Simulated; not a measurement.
## MoS2 (P6_3/mmc): mode 17 A2u against volume, fitted and tested on a withheld row

The database entry behind the starting cell differs from later determinations by our own check (about 0.3 % long), so it need not match the best structure at ambient conditions.

System: MoS2 (P6_3/mmc), 4 S and 2 Mo in the cell. From the study “Phonons of MoS2 (P6_3/mmc) against volume”.

Method: DFT PBE+D3(BJ), scalar-relativistic, plane waves, PAW; PAW set soft_1. Settings shared by all rows: cutoff 420 eV, 12×12×4 k-mesh. These are harmonic frequencies at zero temperature: anharmonic shifts, linewidths and thermal expansion are left out. Only the zone centre was solved, so an instability at another wavevector cannot show here.

Without the LO-TO term; each mode is tracked from rest by its pattern, and modes that stay within 0.3 cm⁻¹ of each other stand once; shape and atoms are relaxed in each cell where symmetry leaves them free.

Results; the value marked ? is withheld:

| volume (Å³/atom) | mode 17 A2u (cm⁻¹) |
| --- | --- |
| 15.577 | 478.06 |
| 15.923 | 474.23 |
| 16.269 | 470.83 |
| 16.616 | 467.88 |
| 16.962 | 465.39 |
| 17.135 | 464.32 |
| 17.308 | 463.35 |
| 17.654 | ? |
| 18 | 460.57 |
| 18.346 | 459.77 |

Q: Choose a law, fit it, and give the withheld mode 17 A2u (volume = 17.654 Å³/atom).

**Law.** A mode obeys ln ω = const − γ ln V where its Grüneisen parameter γ is constant; over this range γ drifts, so a cubic in u = ln(V/17.135) is fitted. In symbols, ln ω = c0 + c1 u + c2 u² + c3 u³, with mode 17 A2u in cm⁻¹.

**Fit.** Least squares on 9 rows gives c0 = 6.1406, c1 = -0.21792, c2 = 1.0106 and c3 = 0.95683.

```
volume (Å³/atom)    ln ω  computed      fit  computed − fit
          15.577  6.1697    478.06  478.056           0.004
          15.923  6.1617    474.23  474.208           0.022
          16.269  6.1545    470.83  470.825           0.005
          16.616  6.1482    467.88  467.889          -0.009
          16.962  6.1429    465.39  465.408          -0.018
          17.135  6.1406    464.32  464.332          -0.012
          17.308  6.1385    463.35  463.364          -0.014
              18  6.1325    460.57  460.555           0.015
          18.346  6.1307    459.77  459.774          -0.004
```

At u = 0 the slope gives γ = −c1 = 0.218, and γ changes by −2 c2 = -2.02 per unit of ln V.

**Prediction.** At volume = 17.654 Å³/atom, the fit gives ln ω = 6.1350, so the law predicts 461.750 cm⁻¹. The computed value is 461.75 cm⁻¹, within one unit of its last digit of the prediction. The row lies between fitted rows, so this is an interpolation.

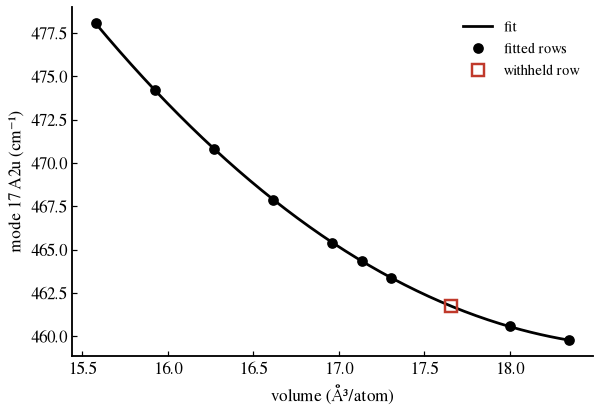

The rows, the fitted law and the withheld row.

Wall times in the study that this comes from, which may hold more runs than are used here (PBE+D3(BJ), MoS2, 6 atoms, k-mesh 12×12×4, cutoff 420 eV), all on 4 threads of Arm Neoverse V1, shared host:

| run | runs | wall time |
| --- | --- | --- |
| cell relaxation | 11 | 13 to 26 s each |
| DFPT phonons and Raman tensors | 1 | 11 min |
| DFPT phonons | 9 | 2.6 to 3 min each |

[Logs are printed without paths, hosts, clocks, repeated set-up lines and the standing remarks that a program may print on its own settings, such as how far it seeks lower states.]

[Hosts, paths, dates, database ids (printed as entryN), source tags and the programs' standing remarks are cut or masked in the printed files.]
